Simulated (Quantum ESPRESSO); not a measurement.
# Vibrational spectrum of crystalline Ta

Ta (space group Im3̄m, No. 229), a = 3.320 Å. Frequencies computed with PBE in Quantum ESPRESSO by density-functional perturbation theory on 4 × 4 × 4 wavevectors, at the computed lattice constants.

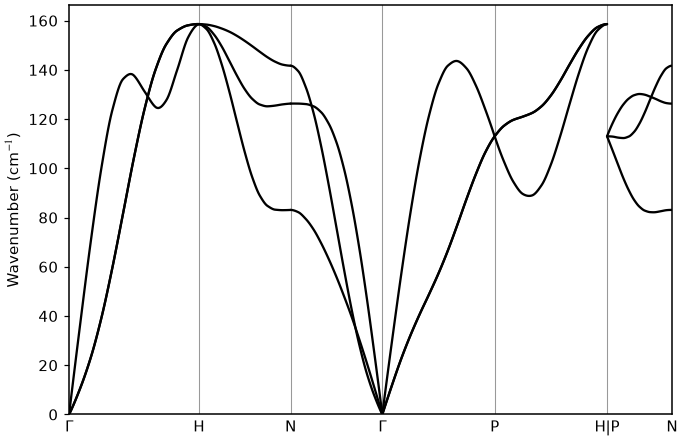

There is one atom in the primitive cell, so all three branches are acoustic. On the lines shown the spectrum ends at 159 cm⁻¹, at H. Along Γ–P, for example, the two lowest branches coincide: they are the transverse acoustic pair, which reaches 113 cm⁻¹ at P.

| point | frequencies (cm⁻¹) |
| --- | --- |
| Γ | 0.0 (3×) |
| H | 159 (3×) |
| N | 83.1, 126, 142 |
| P | 113 (3×) |

Wall times in the study that this comes from, which may hold more runs than are used here (PBE, Ta, 1 atom, k-mesh 16×16×16, cutoff 58 Ry, q-mesh 4×4×4), on shared hosts:

| program | run | hardware | wall time |
| --- | --- | --- | --- |
| Quantum ESPRESSO's ph.x | phonons by linear response | 8 MPI ranks of Arm Neoverse V2 | 26 min |
| Quantum ESPRESSO's matdyn.x | phonon dispersion | 1 thread of Arm Neoverse V2 | 0.48 s |

Each time is that of one step. Some steps read the files of earlier runs, which need not all be listed here.

[This study's Quantum ESPRESSO runs used version 7.5.]
